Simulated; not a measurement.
# CH₆MoN₂O₂: a spread of methods and bases, part 2 of 2

Gaussian basis; the settings change from run to run.

### 6 B97M-V/def2-mTZVPP

This run has multiplicity 3.

in.yaml reads:

```yaml
crystal:
  periodic: [false, false, false]
  atoms:
    - {symbol: C, position_ang: [-1.218183, -0.743409, -1.635662]}
    - {symbol: O, position_ang: [-0.022624, -0.749820, -0.902695]}
    - {symbol: Mo, position_ang: [0.609675, 0.276218, 0.527042]}
    - {symbol: N, position_ang: [-0.699502, 1.229249, 1.131332]}
    - {symbol: N, position_ang: [1.215413, -0.790164, 1.742466]}
    - {symbol: O, position_ang: [1.988841, 1.461422, -0.009813]}
    - {symbol: H, position_ang: [-0.986300, -0.639632, -2.699997]}
    - {symbol: H, position_ang: [-1.746168, -1.690426, -1.484844]}
    - {symbol: H, position_ang: [-1.871875, 0.081149, -1.333955]}
    - {symbol: H, position_ang: [-1.343118, 1.517374, 1.855372]}
    - {symbol: H, position_ang: [1.253756, -1.238976, 2.645943]}
    - {symbol: H, position_ang: [2.897287, 1.231715, 0.198909]}
basis:
  gaussian: {orbitals: def2-mTZVPP}
magnetization: {spin_polarized: true, initial_magnetization: 2}
hamiltonian: {xc: {name: B97M-V}}
output: {forces: true}
```

The run is started by

```sh
> dft run in.yaml --threads 4 --pin off --events-out ev --progress --plain --max-ram 11315MiB
```

Log (excerpt; [...] marks lines left out):

```text
Functional definition: B97M-V
  name "B97M-V"
  cite "Mardirossian & Head-Gordon, J. Chem. Phys. 142, 074111 (2015) doi:10.1063/1.4907719"
  cite "Becke, J. Chem. Phys. 107, 8554 (1997) doi:10.1063/1.475007"
  cite "Vydrov & Van Voorhis, J. Chem. Phys. 133, 244103 (2010) doi:10.1063/1.3521275"
  # Of w^i u^j: cxij and so on, Table III.
[...]
  gx(w, u) = cx00 + cx01*u + cx02*u^2 + (cx10 + cx11*u)*w
  gss(w, u) = css00 + css02*u^2 + css10*w + (css32*w^3 + css42*w^4)*u^2
  gos(w, u) = cos00 + cos01*u + cos03*u^3 + cos10*w + cos32*w^3*u^2
[...]
      + integral(e_c_pw_mod_opposite_spin*gos(b97_w_opposite, b97_u_opposite)) + vv10(b, c)
1437 factors; their error is unknown
[...]
mean field -10064.48882008 eV, -369.8631421823 hartree, gradient 5.5e-6 eV, S^2 2.011834; 10 other end points of the search recorded, 0 dependent functions left out
[...]
Atom 2 at     0.609675     0.276218     0.527042 Å, force     0.841517     1.397830    -4.157007 eV/Å
Atom 3 at    -0.699502     1.229249     1.131332 Å, force    -3.573143     2.129102     1.274623 eV/Å
Atom 4 at     1.215413    -0.790164     1.742466 Å, force     2.409096    -3.449561     4.377578 eV/Å
Atom 5 at     1.988841     1.461422    -0.009813 Å, force     1.236228     0.832058    -0.269389 eV/Å
Atom 6 at    -0.986300    -0.639632    -2.699997 Å, force    -0.051722    -0.031319     0.129222 eV/Å
Atom 7 at    -1.746168    -1.690426    -1.484844 Å, force    -0.013840     0.116876    -0.033892 eV/Å
Atom 8 at    -1.871875     0.081149    -1.333955 Å, force     0.086178    -0.169670     0.023596 eV/Å
Atom 9 at    -1.343118     1.517374     1.855372 Å, force     0.181164     0.278365     0.112412 eV/Å
Atom 10 at     1.253756    -1.238976     2.645943 Å, force    -0.182463    -0.300245    -0.109861 eV/Å
Atom 11 at     2.897287     1.231715     0.198909 Å, force    -0.045924     0.157889     0.080548 eV/Å
Dipole moment:    -0.157397    -0.266104     0.233393 e Å
```

Wall time 2.6 min (4 threads of AMD EPYC 7R43, shared host); peak memory 0.84 GiB.

Largest force 6.072 eV/Å, dipole 1.86 D, ⟨S²⟩ 2.012.

### 7 wB97M-V/def2-mTZVP

This run has unrestricted orbitals, finite nuclei.

in.yaml, as its differences from that of step 6:

```diff
@@ -16,5 +16,4 @@
 basis:
-  gaussian: {orbitals: def2-mTZVPP}
-magnetization: {spin_polarized: true, initial_magnetization: 2}
-hamiltonian: {xc: {name: B97M-V}}
-output: {forces: true}
+  gaussian: {orbitals: def2-mTZVP, nuclear_model: gaussian}
+magnetization: {spin_polarized: true, initial_magnetization: 0}
+hamiltonian: {xc: {name: wB97M-V}}
```

The command is unchanged.

Log (excerpt; [...] marks lines left out):

```text
Functional definition: wB97M-V
  name "wB97M-V"
  cite "Mardirossian & Head-Gordon, J. Chem. Phys. 144, 214110 (2016) doi:10.1063/1.4952647"
  cite "Becke, J. Chem. Phys. 107, 8554 (1997) doi:10.1063/1.475007"
  cite "Vydrov & Van Voorhis, J. Chem. Phys. 133, 244103 (2010) doi:10.1063/1.3521275"
  # Of w^i u^j: cxij and so on, Table III.
[...]
  gx(w, u) = 1 - cx + cx01*u + cx10*w
  gss(w, u) = css00 + css04*u^4 + css10*w + css20*w^2 + css43*w^4*u^3
  gos(w, u) = cos00 + cos10*w + (cos20 + cos21*u)*w^2 + (cos60 + cos61*u)*w^6
[...]
      + integral(e_c_pw_mod_opposite_spin*gos(b97_w_opposite, b97_u_opposite)) + vv10(b, c)
1350 factors; their error is unknown
422 factors; integrals over basis functions are off by at most 1.2e-5 eV
[...]
mean field -10063.59372547 eV, -369.8302480622 hartree, gradient 1.9e-5 eV, S^2 0.000000; 0 other end points of the search recorded, 0 dependent functions left out
reference -10063.59381508 eV, -369.8302513555 hartree; 28, 28 occupied and 128, 128 virtual orbitals, 1350 factors
Total energy: -10063.59381508 eV, -369.8302513555 hartree
```

Wall time 25 s (4 threads of AMD EPYC 7R43, shared host); peak memory 0.95 GiB.

⟨S²⟩ 0.000.

### 8 B2GP-PLYP/def2-TZVPP

Options: charge +1, multiplicity 2.

in.yaml, as its differences from that of step 7:

```diff
@@ -16,4 +16,5 @@
 basis:
-  gaussian: {orbitals: def2-mTZVP, nuclear_model: gaussian}
-magnetization: {spin_polarized: true, initial_magnetization: 0}
-hamiltonian: {xc: {name: wB97M-V}}
+  gaussian: {orbitals: def2-TZVPP}
+total_charge: 1
+magnetization: {spin_polarized: true, initial_magnetization: 1}
+hamiltonian: {xc: {name: B2GP-PLYP}}
```

The command is unchanged.

Log (excerpt; [...] marks lines left out):

```text
Functional definition: B2GP-PLYP
  name "B2GP-PLYP"
  cite "Karton, Tarnopolsky, Lamère, Schatz & Martin, J. Phys. Chem. A 112, 12868 (2008) doi:10.1021/jp801805p"
  cite "Becke, Phys. Rev. A 38, 3098 (1988) doi:10.1103/PhysRevA.38.3098"
  cite "Lee, Yang & Parr, Phys. Rev. B 37, 785 (1988) doi:10.1103/PhysRevB.37.785"
[...]
1850 factors; integrals over basis functions are off by at most 1.1e-3 eV
[...]
mean field -10032.77356298 eV, -368.6976279812 hartree, gradient 5.0e-6 eV, S^2 1.032252; 6 other end points of the search recorded, 0 dependent functions left out
5 core orbitals not correlated: weight in the atoms' cores, before any rotation towards them, 1.000 or more for the frozen orbitals, at most 0.000 for the correlated occupied ones
reference -10032.77369939 eV, -368.6976329944 hartree; 23, 22 occupied and 267, 268 virtual orbitals, 1850 factors
second order -51.36109211 eV of doubles, -0.00000000 eV of singles
Total energy: -10051.26369255 eV, -369.3771277101 hartree
```

Wall time 1.7 min (4 threads of AMD EPYC 7R43, shared host); peak memory 1.2 GiB.

⟨S²⟩ 1.032. The spin excess of 0.28 shows a contaminated determinant.

### 9 r2SCAN0/def2-TZVPD

Options: charge +1, multiplicity 2, a point charge of 2.00 e beside it, D4 dispersion.

in.yaml, as its differences from that of step 8:

```diff
@@ -16,5 +16,6 @@
 basis:
-  gaussian: {orbitals: def2-TZVPP}
+  gaussian: {orbitals: def2-TZVPD, point_charges: [{charge: 2.00, position_ang: [6.611, 0.861, 0.826]}]}
 total_charge: 1
 magnetization: {spin_polarized: true, initial_magnetization: 1}
-hamiltonian: {xc: {name: B2GP-PLYP}}
+hamiltonian: {xc: {name: r2SCAN0}, dispersion: d4}
+output: {forces: true}
```

Same command.

Log (excerpt; [...] marks lines left out):

```text
Functional definition: r2SCAN0
  name "r2SCAN0"
  cite "Bursch, Neugebauer, Ehlert & Grimme, J. Chem. Phys. 156, 134105 (2022) doi:10.1063/5.0086040"
  cite "Furness, Kaplan, Ning, Perdew & Sun, J. Phys. Chem. Lett. 11, 8208 (2020) doi:10.1021/acs.jpclett.0c02405"
  cite "Furness, Kaplan, Ning, Perdew & Sun, J. Phys. Chem. Lett. 11, 9248 (2020) doi:10.1021/acs.jpclett.0c03077"
  parent r2scan
[...]
1584 factors; their error is unknown
[...]
mean field -10050.97722666 eV, -369.3666002826 hartree, gradient 1.4e-5 eV, S^2 0.828397; 6 other end points of the search recorded, 0 dependent functions left out
[...]
reference -10050.97724635 eV, -369.3666010064 hartree; 28, 27 occupied and 257, 258 virtual orbitals, 1584 factors
Total energy: -10051.05757495 eV, -369.3695530277 hartree
Atom 0 at    -1.218183    -0.743409    -1.635662 Å, force    -0.024531     0.362377    -0.959022 eV/Å
[...]
Atom 2 at     0.609675     0.276218     0.527042 Å, force    -2.165032     2.762991    -2.012579 eV/Å
Atom 3 at    -0.699502     1.229249     1.131332 Å, force     1.493581    -1.294895    -0.449875 eV/Å
Atom 4 at     1.215413    -0.790164     1.742466 Å, force     0.931732    -1.431637     1.769483 eV/Å
Atom 5 at     1.988841     1.461422    -0.009813 Å, force     0.211526    -0.214439     0.305184 eV/Å
Atom 6 at    -0.986300    -0.639632    -2.699997 Å, force     0.095760    -0.190654     0.249174 eV/Å
Atom 7 at    -1.746168    -1.690426    -1.484844 Å, force     0.034732    -0.107262     0.222005 eV/Å
Atom 8 at    -1.871875     0.081149    -1.333955 Å, force     0.030089    -0.206008     0.325421 eV/Å
Atom 9 at    -1.343118     1.517374     1.855372 Å, force    -0.270474     0.301712     0.077933 eV/Å
Atom 10 at     1.253756    -1.238976     2.645943 Å, force    -0.197744    -0.321684     0.217184 eV/Å
Atom 11 at     2.897287     1.231715     0.198909 Å, force    -0.502190     0.054685    -0.177737 eV/Å
Dipole moment:    -0.969730    -0.591759     0.153104 e Å
```

Run time: 78 s. Hardware: 4 threads of AMD EPYC 7R43, shared host; peak memory 1.3 GiB.

Largest force 4.046 eV/Å, ⟨S²⟩ 0.828.

### 10 wB97/cc-pVTZ-DK

Set apart from the defaults: unrestricted orbitals, high accuracy.

in.yaml, as its differences from that of step 9:

```diff
@@ -16,6 +16,6 @@
 basis:
-  gaussian: {orbitals: def2-TZVPD, point_charges: [{charge: 2.00, position_ang: [6.611, 0.861, 0.826]}]}
-total_charge: 1
-magnetization: {spin_polarized: true, initial_magnetization: 1}
-hamiltonian: {xc: {name: r2SCAN0}, dispersion: d4}
+  gaussian: {orbitals: cc-pVTZ-DK}
+magnetization: {spin_polarized: true, initial_magnetization: 0}
+hamiltonian: {xc: {name: wB97}}
+accuracy: high
 output: {forces: true}
```

Launched as before.

Log (excerpt; [...] marks lines left out):

```text
Functional definition: wB97
  name "wB97"
  cite "Chai & Head-Gordon, J. Chem. Phys. 128, 084106 (2008) doi:10.1063/1.2834918"
  cite "Becke, J. Chem. Phys. 107, 8554 (1997) doi:10.1063/1.475007"
[...]
  # The coefficients of nought are those of the uniform gas.
[...]
      + integral(e_c_pw_opposite_spin*poly(b97_u_opposite, 1, cos1, cos2, cos3, cos4))
5556 factors; integrals over basis functions are off by at most 1.5e-8 eV
951 factors; integrals over basis functions are off by at most 2.3e-9 eV
[...]
mean field -118389.26624988 eV, -4350.7252875561 hartree, gradient 4.2e-8 eV, S^2 0.000000; 0 other end points of the search recorded, 0 dependent functions left out
[...]
reference -118389.26624770 eV, -4350.7252874760 hartree; 42, 42 occupied and 269, 269 virtual orbitals, 5556 factors
Total energy: -118389.26624770 eV, -4350.7252874760 hartree
Relativity: scalar
[...]
Atom 2 at     0.609675     0.276218     0.527042 Å, force    -0.314867    -0.056128     0.847445 eV/Å
Atom 3 at    -0.699502     1.229249     1.131332 Å, force     0.371377    -0.261299    -0.216551 eV/Å
Atom 4 at     1.215413    -0.790164     1.742466 Å, force    -0.154771     0.290068    -0.380174 eV/Å
Atom 5 at     1.988841     1.461422    -0.009813 Å, force     0.176861     0.085377    -0.062398 eV/Å
Atom 6 at    -0.986300    -0.639632    -2.699997 Å, force    -0.021305    -0.000059     0.027955 eV/Å
Atom 7 at    -1.746168    -1.690426    -1.484844 Å, force     0.010420     0.028753    -0.005740 eV/Å
Atom 8 at    -1.871875     0.081149    -1.333955 Å, force     0.010996     0.005197     0.014566 eV/Å
Atom 9 at    -1.343118     1.517374     1.855372 Å, force     0.017473    -0.023248     0.007958 eV/Å
Atom 10 at     1.253756    -1.238976     2.645943 Å, force    -0.018486     0.023046     0.000166 eV/Å
Atom 11 at     2.897287     1.231715     0.198909 Å, force    -0.024938     0.021667    -0.030096 eV/Å
Dipole moment:    -0.145515    -0.150599     0.224716 e Å
```

Run time: 3.6 min. Hardware: 4 threads of AMD EPYC 7R43, shared host; peak memory 4.6 GiB.

Largest force 0.906 eV/Å, dipole 1.48 D, ⟨S²⟩ 0.000.

### 11 The runs in one table

```csv
level,charge,multiplicity,geometry,functions,energy (eV),time
B97/cc-pVTZ-DK,0,1,"shaken, point charge",311,-118361.107,60 s
B3LYP/x2c-TZVPPall,0,3,relaxed,318,-118383.411,2 min
B3LYP5/def2-mTZVPP,0,3,"shaken, point charge",178,-10038.552,31 s
revPBE/def2-TZVPP,0,3,relaxed,295,-10066.752,84 s
B97M-V/def2-mTZVPP,0,3,relaxed,178,-10064.489,2.6 min
wB97M-V/def2-mTZVP,0,1,relaxed,156,-10063.594,25 s
B2GP-PLYP/def2-TZVPP,1,2,relaxed,295,-10051.264,1.7 min
r2SCAN0/def2-TZVPD,1,2,"relaxed, point charge",285,-10051.058,78 s
wB97/cc-pVTZ-DK,0,1,relaxed,311,-118389.266,3.6 min
```

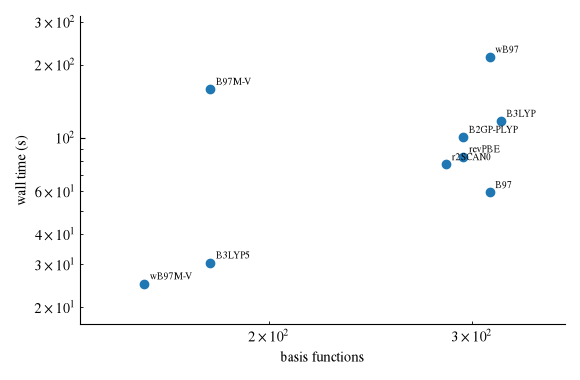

Wall time against the number of basis functions (shared host).

### 12 Results

This closing draws on all 2 parts.

| quantity | value |
| --- | --- |
| runs | 9 |
| quickest | wB97M-V/def2-mTZVP, 25 s |
| slowest | wB97/cc-pVTZ-DK, 3.6 min |
| spread of total energies, same state and geometry | 108325.7 eV |

What this shows: Run time spans a factor of 9, from wB97M-V/def2-mTZVP to wB97/cc-pVTZ-DK. The jobs differ in tasks and options as well as level. The totals spread over 108326 eV; they can't be compared across methods or bases. Some of these runs are scalar-relativistic and others not, which shifts the totals of all-electron atoms past neon by several eV an atom and more; core potentials, where a basis has them, take the core out of the total altogether. At the PBE0-D4/def2-TZVP geometry and in the same state, the sound runs without point charges leave forces up to 0.91 eV/Å (wB97/cc-pVTZ-DK).
